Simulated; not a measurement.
Geometry relaxation, with input and output: CH5N

The run: geometry relaxation of CH5N. Method and program: RKS PBE0-D4/def2-TZVP.

Figures and captions count atoms from 1; the log counts them from 0 in places.

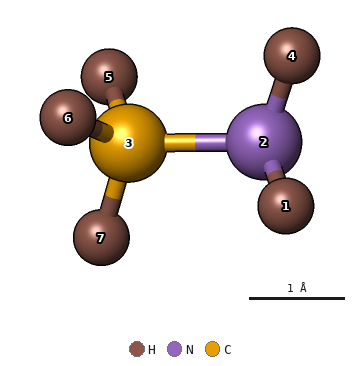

**Figure 1.** The structure as given in the input (ball-and-stick view, seen at a tilt; atoms are numbered from 1 in the order of the input). Bond lengths as drawn: C–H 1.09 to 1.10 Å, C–N 1.46 Å and H–N 1.01 Å.

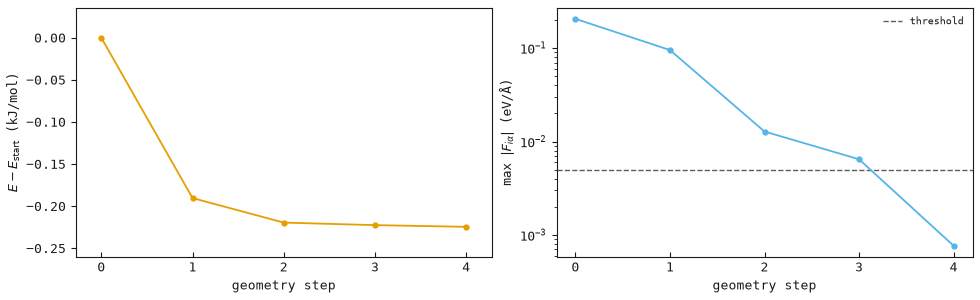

**Figure 2.** Progress of the relaxation, step by step (the first geometry is step 0 here and step 1 in the log).

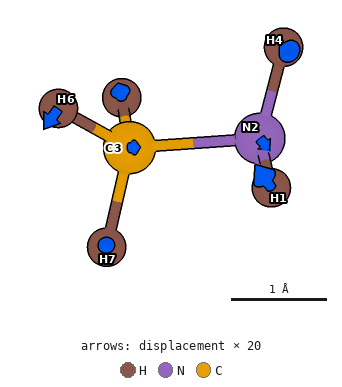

**Figure 3.** The starting structure with the displacements as blue arrows, magnified 20 times (ball-and-stick view, seen at a tilt). The two geometries are laid on each other by the best rigid fit. H1 moves most after the best rigid fit: 0.019 Å. By element the largest moves are H 0.019 Å, N 0.009 Å, C 0.007 Å. After 4 geometry steps the energy has fallen by 0.22 kJ/mol. Largest force component: 0.21 eV/Å at the start, 0.00077 eV/Å at the end. (Atoms are counted from 1 in the order of the input.)

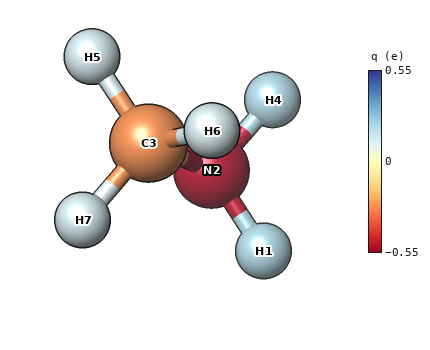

**Figure 4.** Mulliken charges, as the colour of each atom (ball-and-stick view, seen at a tilt; atoms are numbered from 1 in the order of the input; Mulliken charges depend strongly on the basis). By element: H +0.10 to +0.22, N −0.52 and C −0.27 e.

These pictures come from the run below.

**The input**
```yaml
crystal:
  periodic: [false, false, false]
  atoms:
    - {symbol: H, position_ang: [1.710807, -0.560439, -0.405890]}
    - {symbol: N, position_ang: [1.017832, 0.161621, -0.561644]}
    - {symbol: C, position_ang: [1.290746, 1.335684, 0.254680]}
    - {symbol: H, position_ang: [1.043620, 0.390356, -1.547643]}
    - {symbol: H, position_ang: [0.497675, 2.069952, 0.100166]}
    - {symbol: H, position_ang: [2.252665, 1.817677, 0.043867]}
    - {symbol: H, position_ang: [1.269269, 1.051064, 1.307498]}
basis:
  gaussian: {orbitals: def2-TZVP}
hamiltonian: {xc: pbe0, dispersion: d4}
relax: {f_tol: 0.005, max_steps: 200}
```

Command:
```bash
dft run in.yaml --threads 8 --pin off --events-out ev --progress --plain --max-ram 19148MiB
```

**Output**
```
Functional definition: PBE0
  name "PBE0"
  cite "Adamo & Barone, J. Chem. Phys. 110, 6158 (1999) doi:10.1063/1.478522"
  cite "Perdew, Burke & Ernzerhof, Phys. Rev. Lett. 77, 3865 (1996) doi:10.1103/PhysRevLett.77.3865"
  parent pbe
  parameter a = 0.25
  parameter kappa = 0.804
  parameter beta = 0.06672455060314922
  exchange = (1 - a)*pbe_x(kappa = kappa, mu = beta*pi^2/3) + a*exact_x
  correlation = pbe_c(beta = beta)
555 factors; their error is unknown
mean field evaluation 1: about -2599.8924 eV, gradient 5.5e1 eV
mean field evaluation 2: about -2595.5336 eV, gradient 7.0e1 eV
mean field evaluation 4: about -2606.2233 eV, gradient 2.8e0 eV
mean field evaluation 8: about -2606.2305 eV, gradient 3.5e-2 eV
mean field -2606.23050974 eV, -95.7772046664 hartree, gradient 1.6e-5 eV, S^2 0.000000; 0 other end points of the search recorded, 0 dependent functions left out
the calculation of the forces begins
reference -2606.23053233 eV, -95.7772054967 hartree; 9, 9 occupied and 83, 83 virtual orbitals, 555 factors
relax step   1: F+E_penalty+E_count = -2606.27650066 eV  Δ(F+E_penalty+E_count) = +0.000e0 eV  max|allowed force component| = 2.055e-1 eV/Å  Δτ_max = 0.0000 Å  (23 SCF iters, accepted)
these checks for a lower state are left out or cut short: starts, cluster_reference, orbital_swaps, neighbouring_geometries, increment
555 factors; their error is unknown
mean field evaluation 16: about -2606.2408 eV, gradient 7.9e-4 eV
mean field -2606.23247548 eV, -95.7772769059 hartree, gradient 1.9e-5 eV, S^2 0.000000; 0 other end points of the search recorded, 0 dependent functions left out
the calculation of the forces begins
reference -2606.23249811 eV, -95.7772777376 hartree; 9, 9 occupied and 83, 83 virtual orbitals, 555 factors
relax step   2: F+E_penalty+E_count = -2606.27847419 eV  Δ(F+E_penalty+E_count) = -1.974e-3 eV  max|allowed force component| = 9.519e-2 eV/Å  Δτ_max = 0.0089 Å  (28 SCF iters, accepted)
these checks for a lower state are left out or cut short: starts, cluster_reference, orbital_swaps, neighbouring_geometries, increment
555 factors; their error is unknown
mean field -2606.23276809 eV, -95.7772876591 hartree, gradient 1.9e-5 eV, S^2 0.000000; 0 other end points of the search recorded, 0 dependent functions left out
the calculation of the forces begins
reference -2606.23279073 eV, -95.7772884914 hartree; 9, 9 occupied and 83, 83 virtual orbitals, 555 factors
relax step   3: F+E_penalty+E_count = -2606.27877603 eV  Δ(F+E_penalty+E_count) = -3.018e-4 eV  max|allowed force component| = 1.279e-2 eV/Å  Δτ_max = 0.0067 Å  (28 SCF iters, accepted)
these checks for a lower state are left out or cut short: starts, cluster_reference, orbital_swaps, neighbouring_geometries, increment
555 factors; their error is unknown
mean field evaluation 32: about -2606.2328 eV, gradient 1.1e-4 eV
mean field -2606.23279814 eV, -95.7772887636 hartree, gradient 1.9e-5 eV, S^2 0.000000; 0 other end points of the search recorded, 0 dependent functions left out
the calculation of the forces begins
reference -2606.23282079 eV, -95.7772895958 hartree; 9, 9 occupied and 83, 83 virtual orbitals, 555 factors
relax step   4: F+E_penalty+E_count = -2606.27880693 eV  Δ(F+E_penalty+E_count) = -3.090e-5 eV  max|allowed force component| = 6.458e-3 eV/Å  Δτ_max = 0.0035 Å  (29 SCF iters, accepted)
these checks for a lower state are left out or cut short: starts, cluster_reference, orbital_swaps, neighbouring_geometries, increment
555 factors; their error is unknown
mean field -2606.23281935 eV, -95.7772895429 hartree, gradient 1.9e-5 eV, S^2 0.000000; 0 other end points of the search recorded, 0 dependent functions left out
the calculation of the forces begins
reference -2606.23284199 eV, -95.7772903751 hartree; 9, 9 occupied and 83, 83 virtual orbitals, 555 factors
relax step   5: F+E_penalty+E_count = -2606.27882751 eV  Δ(F+E_penalty+E_count) = -2.058e-5 eV  max|allowed force component| = 7.667e-4 eV/Å  Δτ_max = 0.0046 Å  (29 SCF iters, accepted)
555 factors; their error is unknown
mean field -2606.23281935 eV, -95.7772895429 hartree, gradient 1.9e-5 eV, S^2 0.000000; 1 other end points of the search recorded, 0 dependent functions left out
the calculation of the forces begins
reference -2606.23284199 eV, -95.7772903751 hartree; 9, 9 occupied and 83, 83 virtual orbitals, 555 factors
Total energy: -2606.27885015 eV, -95.7789811438 hartree
Atom 0 at     1.724565    -0.551733    -0.415937 Å, force     0.000281     0.000757     0.000294 eV/Å
Atom 1 at     1.013962     0.154481    -0.557978 Å, force    -0.000767    -0.000672     0.000003 eV/Å
Atom 2 at     1.291156     1.329470     0.250602 Å, force     0.000502    -0.000354     0.000066 eV/Å
Atom 3 at     1.027587     0.387874    -1.542458 Å, force    -0.000360     0.000617     0.000046 eV/Å
Atom 4 at     0.505826     2.071994     0.091789 Å, force     0.000006    -0.000759    -0.000397 eV/Å
Atom 5 at     2.257703     1.817386     0.057109 Å, force     0.000340    -0.000054     0.000583 eV/Å
Atom 6 at     1.261815     1.056443     1.307907 Å, force    -0.000003     0.000463    -0.000595 eV/Å
Dipole moment:     0.253566     0.078908    -0.090990 e Å
```

**Trajectory as extended XYZ (Å, eV, eV/Å), 5 frames, from step=1 to step=5**
```
7
Properties=species:S:1:pos:R:3:forces:R:3 step=1 energy=-2606.27650
H     1.7108   -0.5604   -0.4059   -0.0149   0.0772  -0.0084
N     1.0178    0.1616   -0.5616   -0.0626  -0.0486   0.0222
C     1.2907    1.3357    0.2547   -0.0345  -0.2055  -0.1998
H     1.0436    0.3904   -1.5476    0.0167   0.0068   0.0541
H     0.4977    2.0700    0.1002    0.0120   0.0341   0.0176
H     2.2527    1.8177    0.0439    0.0667   0.1100   0.0730
H     1.2693    1.0511    1.3075    0.0166   0.0259   0.0413
7
Properties=species:S:1:pos:R:3:forces:R:3 step=2 energy=-2606.27847
H     1.7134   -0.5574   -0.4084    0.0088   0.0162  -0.0052
N     1.0143    0.1579   -0.5611   -0.0163   0.0164   0.0341
C     1.2917    1.3325    0.2510   -0.0378  -0.0952  -0.0711
H     1.0393    0.3883   -1.5459    0.0058   0.0049   0.0018
H     0.5010    2.0701    0.0983    0.0033   0.0187   0.0039
H     2.2545    1.8220    0.0514    0.0312   0.0284   0.0120
H     1.2685    1.0524    1.3057    0.0051   0.0106   0.0245
7
Properties=species:S:1:pos:R:3:forces:R:3 step=3 energy=-2606.27878
H     1.7184   -0.5539   -0.4112    0.0055  -0.0040  -0.0049
N     1.0128    0.1558   -0.5599   -0.0010   0.0057   0.0128
C     1.2908    1.3300    0.2499   -0.0016  -0.0012   0.0022
H     1.0351    0.3882   -1.5443   -0.0015   0.0006  -0.0064
H     0.5033    2.0713    0.0959    0.0030  -0.0006  -0.0011
H     2.2559    1.8202    0.0541   -0.0021  -0.0029   0.0004
H     1.2663    1.0543    1.3066   -0.0023   0.0025  -0.0030
7
Properties=species:S:1:pos:R:3:forces:R:3 step=4 energy=-2606.27881
H     1.7211   -0.5529   -0.4132    0.0013  -0.0015  -0.0025
N     1.0131    0.1552   -0.5591    0.0020  -0.0002   0.0025
C     1.2909    1.3296    0.2501    0.0021   0.0065   0.0048
H     1.0321    0.3880   -1.5436   -0.0021   0.0001  -0.0014
H     0.5045    2.0717    0.0943   -0.0004  -0.0009  -0.0023
H     2.2565    1.8190    0.0554   -0.0008  -0.0031  -0.0012
H     1.2644    1.0553    1.3071   -0.0021  -0.0008   0.0002
7
Properties=species:S:1:pos:R:3:forces:R:3 step=5 energy=-2606.27883
H     1.7246   -0.5517   -0.4159    0.0003   0.0008   0.0003
N     1.0140    0.1545   -0.5580   -0.0008  -0.0007   0.0000
C     1.2912    1.3295    0.2506    0.0005  -0.0004   0.0001
H     1.0276    0.3879   -1.5425   -0.0004   0.0006   0.0000
H     0.5058    2.0720    0.0918    0.0000  -0.0008  -0.0004
H     2.2577    1.8174    0.0571    0.0003  -0.0001   0.0006
H     1.2618    1.0564    1.3079    0.0000   0.0005  -0.0006
```

**Key numbers**

```csv
quantity,value
outcome,converged
total energy,−2606.2789 eV
mean-field energy,−2606.2328 eV
dispersion energy,−0.0460 eV
SCF solution under orbital rotations,stable
largest force (length of the vector) at the end,0.001 eV/Å
dipole moment,1.35 D
hardware,"8 threads of AMD EPYC, 31 GiB of memory available, shared host"
wall time,1.7 s (CPU time 8.9 s)
peak memory,0.6 GiB
```
